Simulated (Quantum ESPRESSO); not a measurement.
# Angle-resolved view of the (001) face of In (6-atom slab), part 2 of 5

How far below the vacuum do the levels of the (001) face of In (6-atom slab) lie, and where along the normal do they sit? Spin–orbit coupling is left out of the bands unless a step names it.

Quantum ESPRESSO 7.5; DFT, PBEsol, plane waves, ultrasoft GBRV pseudopotentials, scalar-relativistic.

So far. Step 2 (The crystal that the slab is cut from): The run ends at a pressure of -2.14 GPa.

**3. Relaxing the atoms**

System of this step: In. The cell holds 6 atoms: 6 In. Cell: a = 3.251 Å, b = 3.251 Å, c = 28.369 Å, α = 90.0°, β = 90.0°, γ = 90.0°. It derives from In. How the cell was made: stoichiometric; both faces alike. Regions: L1, 1 atom (1 In); L2, 1 atom (1 In); L3, 1 atom (1 In); mid, 1 atom (1 In); rest, 2 atoms (2 In). Vacuum lies along c.

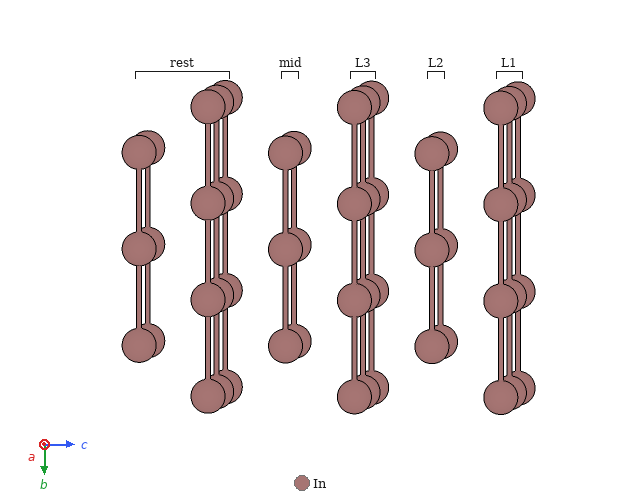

The cell of this step (indium brown). 2×3×1 cells are drawn. Some periodic images of atoms are drawn too.

The cut or typed positions aren't at rest, and spectra shift with geometry, so the relaxation comes first. 2 atoms are held to stand for the bulk.

relax.in

```
&control
  calculation = 'relax'
  prefix = 'pes'
  outdir = './tmp'
  pseudo_dir = './pp'
  tprnfor = .true.
  nstep = 45
  forc_conv_thr = 0.00117
/
&system
  ibrav = 0
  nat = 6
  ntyp = 1
  ecutwfc = 40.0
  ecutrho = 200.0
  occupations = 'smearing'
  nbnd = 47
  smearing = 'fd'
  degauss = 0.00367
/
&electrons
  conv_thr = 3.6e-08
  mixing_beta = 0.3
  electron_maxstep = 120
  mixing_mode = 'local-TF'
/
&ions
/
ATOMIC_SPECIES
In 114.8180 in_pbesol_v1.4.uspp.F.UPF
CELL_PARAMETERS angstrom
 3.250940000 0.000000000 0.000000000
 0.000000000 3.250940000 0.000000000
 0.000000000 0.000000000 28.368500000
ATOMIC_POSITIONS crystal
In 1.000000000 1.000000000 0.717997074
In 0.500000000 0.500000000 0.630798245
In 1.000000000 1.000000000 0.543599415 0 0 0
In 0.500000000 0.500000000 0.456400585 0 0 0
In 1.000000000 1.000000000 0.369201755
In 0.500000000 0.500000000 0.282002926
K_POINTS automatic
10 10 1 0 0 0
```

Started as:

```bash
$ OMP_NUM_THREADS=1 mpirun -n 4 pw.x -nk 4 -in relax.in > relax.out
```

What it wrote:

```text
[banner, memory and clock lines left out]
Program PWSCF v.7.5 starts

          URL

     Message from routine setup:
     using ibrav=0 with symmetry is DISCOURAGED, use correct ibrav instead

     G-vector sticks info

     bravais-lattice index     =            0
     lattice parameter (alat)  =       6.1434  a.u.
     unit-cell volume          =    2023.2562 (a.u.)^3
     number of atoms/cell      =            6
     number of atomic types    =            1
     number of electrons       =        78.00
     number of Kohn-Sham states=           47
     kinetic-energy cutoff     =      40.0000  Ry
     charge density cutoff     =     200.0000  Ry
     scf convergence threshold =      3.6E-08
     mixing beta               =       0.3000
     number of iterations used =            8  local-TF  mixing
     energy convergence thresh.=      1.0E-04
     force convergence thresh. =      1.2E-03
     Exchange-correlation= SLA  PW   PSX  PSC
                           (   1   4  10   8   0   0   0)
     nstep                     =           45

     celldm(1)=   6.143386  celldm(2)=   0.000000  celldm(3)=   0.000000
     celldm(4)=   0.000000  celldm(5)=   0.000000  celldm(6)=   0.000000

     crystal axes: (cart. coord. in units of alat)
               a(1) = (   1.000000   0.000000   0.000000 )
               a(2) = (   0.000000   1.000000   0.000000 )
               a(3) = (   0.000000   0.000000   8.726245 )

     reciprocal axes: (cart. coord. in units 2 pi/alat)
               b(1) = (  1.000000  0.000000  0.000000 )
               b(2) = (  0.000000  1.000000  0.000000 )
               b(3) = (  0.000000  0.000000  0.114597 )

     PseudoPot. # 1 for In read from file:
     ./pp/in_pbesol_v1.4.uspp.F.UPF
     Pseudo is Ultrasoft + core correction, Zval = 13.0
     Generated by new atomic code, or converted to UPF format
     Using radial grid of  889 points,  6 beta functions with:
                l(1) =   0
                l(2) =   0
                l(3) =   1
                l(4) =   1
                l(5) =   2
                l(6) =   2
     Q(r) pseudized with  6 coefficients,  rinner =    1.400   1.400   1.400
                                                       1.400   1.400

     atomic species   valence    mass     pseudopotential
     In               13.00   114.81800     In( 1.00)

     16 Sym. Ops., with inversion, found ( 8 have fractional translation)

   Cartesian axes

     site n.     atom                  positions (alat units)
         1        In     tau(   1) = (   1.0000000   1.0000000   6.2654186  )
         2        In     tau(   2) = (   0.5000000   0.5000000   5.5045002  )
         3        In     tau(   3) = (   1.0000000   1.0000000   4.7435819  )
         4        In     tau(   4) = (   0.5000000   0.5000000   3.9826635  )
         5        In     tau(   5) = (   1.0000000   1.0000000   3.2217451  )
         6        In     tau(   6) = (   0.5000000   0.5000000   2.4608267  )

     number of k points=    21  Fermi-Dirac smearing, width (Ry)=  0.0037
                       cart. coord. in units 2pi/alat
        k(    1) = (   0.0000000   0.0000000   0.0000000), wk =   0.0200000
        k(    2) = (   0.0000000   0.1000000   0.0000000), wk =   0.0800000
        k(    3) = (   0.0000000   0.2000000   0.0000000), wk =   0.0800000
        k(    4) = (   0.0000000   0.3000000   0.0000000), wk =   0.0800000
        k(    5) = (   0.0000000   0.4000000   0.0000000), wk =   0.0800000
        k(    6) = (   0.0000000  -0.5000000   0.0000000), wk =   0.0400000
        k(    7) = (   0.1000000   0.1000000   0.0000000), wk =   0.0800000
        k(    8) = (   0.1000000   0.2000000   0.0000000), wk =   0.1600000
        k(    9) = (   0.1000000   0.3000000   0.0000000), wk =   0.1600000
        k(   10) = (   0.1000000   0.4000000   0.0000000), wk =   0.1600000
        k(   11) = (   0.1000000  -0.5000000   0.0000000), wk =   0.0800000
        k(   12) = (   0.2000000   0.2000000   0.0000000), wk =   0.0800000
        k(   13) = (   0.2000000   0.3000000   0.0000000), wk =   0.1600000
        k(   14) = (   0.2000000   0.4000000   0.0000000), wk =   0.1600000
        k(   15) = (   0.2000000  -0.5000000   0.0000000), wk =   0.0800000
        k(   16) = (   0.3000000   0.3000000   0.0000000), wk =   0.0800000
        k(   17) = (   0.3000000   0.4000000   0.0000000), wk =   0.1600000
        k(   18) = (   0.3000000  -0.5000000   0.0000000), wk =   0.0800000
        k(   19) = (   0.4000000   0.4000000   0.0000000), wk =   0.0800000
        k(   20) = (   0.4000000  -0.5000000   0.0000000), wk =   0.0800000
        k(   21) = (  -0.5000000  -0.5000000   0.0000000), wk =   0.0200000

     Dense  grid:    96641 G-vectors     FFT dimensions: (  30,  30, 243)

     Smooth grid:    69255 G-vectors     FFT dimensions: (  30,  30, 216)

     Initial potential from superposition of free atoms

     starting charge      69.0000, renormalised to      78.0000

     negative rho (up, down):  6.349E-04 0.000E+00
     Starting wfcs are   54 randomized atomic wfcs

     per-process dynamical memory:   103.2 Mb

     Self-consistent Calculation

     iteration #  1     ecut=    40.00 Ry     beta= 0.30
     Davidson diagonalization with overlap
     ethr =  1.00E-02,  avg # of iterations =  7.1

     negative rho (up, down):  2.177E-02 0.000E+00

     total energy              =    -801.99435990 Ry
     estimated scf accuracy    <      40.09972048 Ry

     iteration #  2     ecut=    40.00 Ry     beta= 0.30
     Davidson diagonalization with overlap
     ethr =  1.00E-02,  avg # of iterations =  1.7

     negative rho (up, down):  4.551E-02 0.000E+00

     total energy              =    -798.61319257 Ry
     estimated scf accuracy    <      12.42941156 Ry

     iteration #  3     ecut=    40.00 Ry     beta= 0.30
     Davidson diagonalization with overlap
     ethr =  1.00E-02,  avg # of iterations =  2.0

     negative rho (up, down):  3.688E-02 0.000E+00

     total energy              =    -798.80915525 Ry
     estimated scf accuracy    <       1.73918829 Ry

     iteration #  4     ecut=    40.00 Ry     beta= 0.30
     Davidson diagonalization with overlap
     ethr =  2.23E-03,  avg # of iterations =  2.7

     negative rho (up, down):  2.989E-03 0.000E+00

     total energy              =    -799.04797783 Ry
     estimated scf accuracy    <       0.15156565 Ry

     iteration #  5     ecut=    40.00 Ry     beta= 0.30
     Davidson diagonalization with overlap
     ethr =  1.94E-04,  avg # of iterations =  7.1

     negative rho (up, down):  2.521E-03 0.000E+00

[...]
ATOMIC_POSITIONS (crystal)
In               1.0000000000        1.0000000000        0.7165210811
In               0.5000000000        0.5000000000        0.6308889302
In               1.0000000000        1.0000000000        0.5435994150    0   0   0
In               0.5000000000        0.5000000000        0.4564005850    0   0   0
In               1.0000000000        1.0000000000        0.3691110698
In               0.5000000000        0.5000000000        0.2834789189

     XML data file
     NEW-OLD atomic charge density approx. for the potential

[...]
per-process dynamical memory:   132.2 Mb

     Self-consistent Calculation

[...]
End of self-consistent calculation

[...]
[... cut ...]
1.1254 -11.0861 -11.0861 -11.0505 -11.0505
[...]
k = 0.2000-0.5000 0.0000 (  8640 PWs)   bands (ev):

[...]
k = 0.3000-0.5000 0.0000 (  8658 PWs)   bands (ev):

[...]
k = 0.4000-0.5000 0.0000 (  8688 PWs)   bands (ev):

[...]
k =-0.5000-0.5000 0.0000 (  8688 PWs)   bands (ev):

[...]
the Fermi energy is     3.4431 ev

!    total energy              =    -799.06055699 Ry
[...]
smearing contrib. (-TS)   =      -0.00122453 Ry
     internal energy E=F+TS    =    -799.05933246 Ry

     The total energy is F=E-TS. E is the sum of the following terms:
     one-electron contribution =   -4641.74596243 Ry
     hartree contribution      =    2367.14029924 Ry
     xc contribution           =    -224.17135401 Ry
     ewald contribution        =    1699.71768474 Ry

     convergence has been achieved in  14 iterations

[...]
Forces acting on atoms (cartesian axes, Ry/au):

     atom    1 type  1   force =     0.00000000    0.00000000    0.00123286
     atom    2 type  1   force =     0.00000000    0.00000000   -0.00961338
     atom    3 type  1   force =     0.00000000    0.00000000    0.00225572
     atom    4 type  1   force =     0.00000000    0.00000000   -0.00225572
     atom    5 type  1   force =     0.00000000    0.00000000    0.00961338
     atom    6 type  1   force =     0.00000000    0.00000000   -0.00123286

     Total force =     0.013707     Total SCF correction =     0.000132
     Energy error            =      2.2E-04 Ry
     Gradient error          =      9.6E-03 Ry/Bohr

     number of scf cycles    =  10
     number of bfgs steps    =   9

     energy             old  =    -799.0603404910 Ry
     energy             new  =    -799.0605569861 Ry

     CASE: energy            _new < energy            _old

     new trust radius        =       0.0508619045 bohr
     new conv_thr            =       0.0000000008 Ry

ATOMIC_POSITIONS (crystal)
In               1.0000000000        1.0000000000        0.7103517054
In               0.5000000000        0.5000000000        0.6299536821
In               1.0000000000        1.0000000000        0.5435994150    0   0   0
In               0.5000000000        0.5000000000        0.4564005850    0   0   0
In               1.0000000000        1.0000000000        0.3700463179
In               0.5000000000        0.5000000000        0.2896482946

     XML data file
     NEW-OLD atomic charge density approx. for the potential

[...]
per-process dynamical memory:   132.2 Mb

     Self-consistent Calculation

[...]
total energy              =    -799.06079280 Ry
     estimated scf accuracy    <       0.00009226 Ry

     iteration #  8     ecut=    40.00 Ry     beta= 0.30
     Davidson diagonalization with overlap
     ethr =  1.18E-07,  avg # of iterations =  3.8

     negative rho (up, down):  2.358E-04 0.000E+00

     total energy              =    -799.06080825 Ry
     estimated scf accuracy    <       0.00004486 Ry

     iteration #  9     ecut=    40.00 Ry     beta= 0.30
     Davidson diagonalization with overlap
     ethr =  5.75E-08,  avg # of iterations =  2.4

     negative rho (up, down):  1.852E-04 0.000E+00

     total energy              =    -799.06083964 Ry
     estimated scf accuracy    <       0.00001090 Ry

     iteration # 10     ecut=    40.00 Ry     beta= 0.30
     Davidson diagonalization with overlap
     ethr =  1.40E-08,  avg # of iterations =  4.2

     negative rho (up, down):  1.334E-04 0.000E+00

     total energy              =    -799.06084256 Ry
     estimated scf accuracy    <       0.00000084 Ry

     iteration # 11     ecut=    40.00 Ry     beta= 0.30
     Davidson diagonalization with overlap
     ethr =  1.08E-09,  avg # of iterations =  1.8

     negative rho (up, down):  1.140E-04 0.000E+00

     total energy              =    -799.06084350 Ry
     estimated scf accuracy    <       0.00000055 Ry

     iteration # 12     ecut=    40.00 Ry     beta= 0.30
     Davidson diagonalization with overlap
     ethr =  7.07E-10,  avg # of iterations =  3.0

     negative rho (up, down):  1.155E-04 0.000E+00

     total energy              =    -799.06084360 Ry
     estimated scf accuracy    <       0.00000001 Ry

     iteration # 13     ecut=    40.00 Ry     beta= 0.30
     Davidson diagonalization with overlap
     ethr =  1.60E-11,  avg # of iterations =  2.6

     negative rho (up, down):  1.121E-04 0.000E+00

     total energy              =    -799.06084359 Ry
     estimated scf accuracy    <          4.1E-09 Ry

     iteration # 14     ecut=    40.00 Ry     beta= 0.30
     Davidson diagonalization with overlap
     ethr =  5.20E-12,  avg # of iterations =  2.2

     negative rho (up, down):  1.083E-04 0.000E+00

     total energy              =    -799.06084360 Ry
     estimated scf accuracy    <          1.4E-09 Ry

     iteration # 15     ecut=    40.00 Ry     beta= 0.30
     Davidson diagonalization with overlap
     ethr =  1.81E-12,  avg # of iterations =  3.2

     negative rho (up, down):  1.079E-04 0.000E+00

     End of self-consistent calculation

[...]
k = 0.0000 0.4000 0.0000 (  8640 PWs)   bands (ev):

[...]
k = 0.0000-0.5000 0.0000 (  8628 PWs)   bands (ev):

[...]
3.5070   3.5070   5.7052   5.7052   7.5699   7.5699   9.3247

          k = 0.1000 0.1000 0.0000 (  8607 PWs)   bands (ev):

[...]
6.8719   7.0786   7.1020   7.1849   7.5812   7.8957   7.9941

          k = 0.1000 0.2000 0.0000 (  8618 PWs)   bands (ev):

[...]
5.4879   6.3564   6.7595   7.2826   7.6256   7.6537   7.9742

          k = 0.1000 0.3000 0.0000 (  8650 PWs)   bands (ev):

[...]
4.4202   5.0899   6.0078   6.9609   7.5102   8.0663   8.3758

          k = 0.1000 0.4000 0.0000 (  8664 PWs)   bands (ev):

[...]
3.8672   4.2770   5.4694   6.1654   7.7005   8.0315   9.1186

          k = 0.1000-0.5000 0.0000 (  8648 PWs)   bands (ev):

[...]
3.6352   3.6352   5.8349   5.8349   7.6600   7.6600   9.3700

          k = 0.2000 0.2000 0.0000 (  8623 PWs)   bands (ev):

[...]
-3.6630  -2.4039  -0.8878   0.5532   2.8217   4.1285   4.6491   4.9311
     5.0524   5.5507   5.9393   5.9943   6.8987   7.1671   7.2906

          k = 0.2000 0.3000 0.0000 (  8637 PWs)   bands (ev):

   -11.2386 -11.2114 -11.1822 -11.1804 -11.1623 -11.1451 -11.1307 -11.1146
   -11.1123 -11.0998 -11.0812 -11.0698 -11.0453 -11.0383 -11.0319 -11.0142
   -10.9950 -10.9938 -10.9769 -10.9757 -10.9560 -10.9332 -10.9282 -10.8941
   -10.8866 -10.8739 -10.8708 -10.8600 -10.8206 -10.7994  -4.1137  -3.7450
    -2.8759  -1.6413  -0.1993   0.9645   2.7293   2.7670   3.5938   3.6813
     4.8361   5.0612   5.7741   6.1300   6.3165   6.7519   7.5820

          k = 0.2000 0.4000 0.0000 (  8640 PWs)   bands (ev):

   -11.2518 -11.2314 -11.2106 -11.2049 -11.1749 -11.1706 -11.1596 -11.1369
   -11.1258 -11.1168 -11.0898 -11.0810 -11.0603 -11.0398 -11.0155 -11.0133
   -11.0103 -10.989
```

Elapsed: 7.8 min, on 4 MPI ranks of AMD EPYC 9R45, shared host.

Step by step:

```tsv
step	energy less that of the first step (eV)	largest force (eV/Å)
1	0.0000	0.2047
2	-0.0017	0.2019
3	-0.0036	0.1965
4	-0.0063	0.1895
5	-0.0101	0.1786
6	-0.0155	0.1625
7	-0.0224	0.1332
8	-0.0305	0.1223
9	-0.0375	0.2022
10	-0.0405	0.2472
11	-0.0444	0.2603
12	-0.0509	0.2518
13	-0.0627	0.1906
14	-0.0718	0.1146
15	-0.0731	0.1131
```

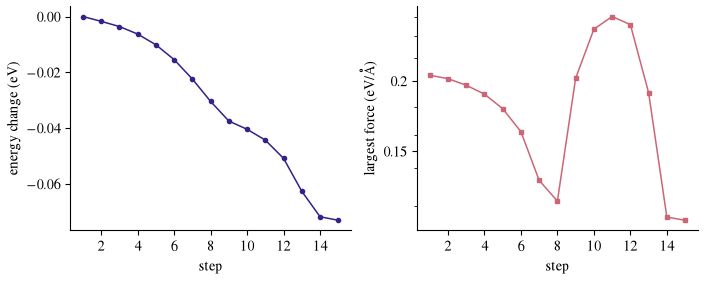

Energy and largest force along the relaxation.

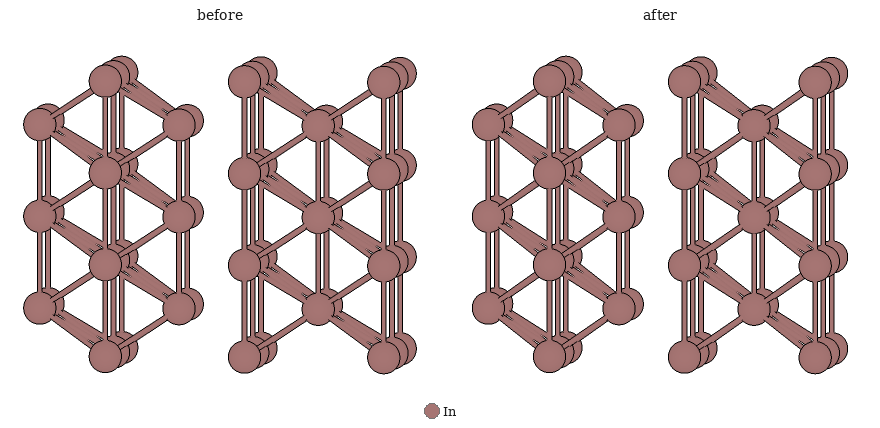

Before and after, at one scale.

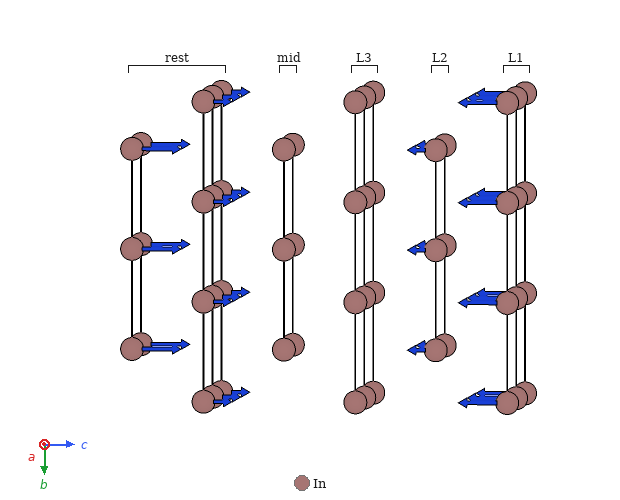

Displacements in the relaxation, exaggerated; the longest in the cell stands for 0.31 Å. 2×3×1 cells are drawn. Some periodic images of atoms are drawn too.

The atoms that moved most (Å):

```tsv
atom	dx	dy	dz	length
In1	0.000	0.000	-0.306	0.306
In6	0.000	0.000	0.306	0.306
In2	0.000	0.000	-0.149	0.149
In5	0.000	0.000	0.149	0.149
```

Final coordinates:

```cif
data_structure
_symmetry_space_group_name_H-M 'P 1'
_symmetry_Int_Tables_number 1
_cell_length_a 3.2509
_cell_length_b 3.2509
_cell_length_c 28.3685
_cell_angle_alpha 90.000
_cell_angle_beta 90.000
_cell_angle_gamma 90.000
_cell_volume 299.82
loop_
_atom_site_label
_atom_site_type_symbol
_atom_site_fract_x
_atom_site_fract_y
_atom_site_fract_z
_atom_site_occupancy
In1 In 0.00000 0.00000 0.70722 1
In2 In 0.50000 0.50000 0.62556 1
In3 In 0.00000 0.00000 0.54360 1
In4 In 0.50000 0.50000 0.45640 1
In5 In 0.00000 0.00000 0.37444 1
In6 In 0.50000 0.50000 0.29278 1
```

Numbers from this step:

```yaml
free_energy: -10871.8054 eV
fermi_energy: 3.415 eV
```

The relaxation ends 12 meV an atom lower, with a reported largest force of 0.11 eV/Å.

(Part 2 of 5 ends here.)

[Logs are printed without paths, hosts, clocks, repeated set-up lines and the standing remarks that a program may print on its own settings, such as how far it seeks lower states.]

[Hosts, paths, dates, database ids (printed as entryN), source tags and the programs' standing remarks are cut or masked in the printed files.]

[Maps of the electrostatic potential energy from the unnamed code leave out the sawtooth potential of an applied field or a dipole correction, so their vacuum need not be flat; work functions include it.]
